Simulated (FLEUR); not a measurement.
# Magnetic order in a calculation of Mn₃AgN

Mn₃AgN, cubic, space group Pm3̄m (No. 221). Collinear spins, LDA in FLEUR. Arrows show the moments; their direction in space is only a way to draw them. Other atoms are drawn small. Thin lines mark a cell that repeats in the calculation.

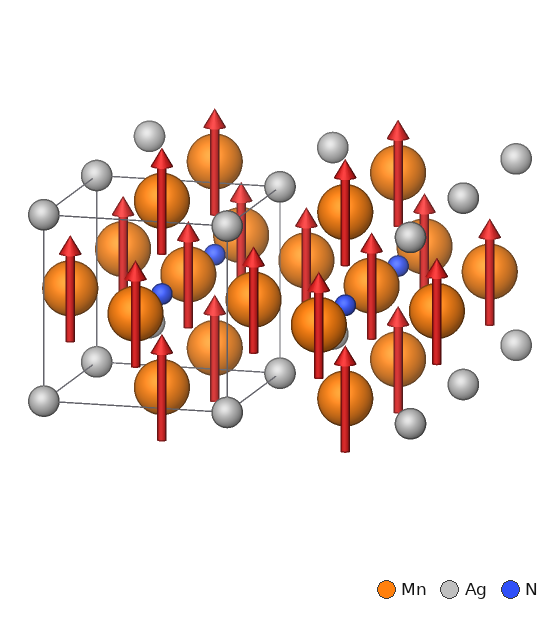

The Mn atoms carry 3.19 μB each, as FLEUR attributes them to the atoms. All Mn moments point the same way: the order is ferromagnetic. Whether this order is the lowest in energy takes runs of other orders to tell.

The run (FLEUR, SCF, LDA, LAPW, spin-polarised, Mn3AgN, 5 atoms, k-mesh 6×6×6) took 11 min on 4 MPI ranks of Arm Neoverse V1, shared host.
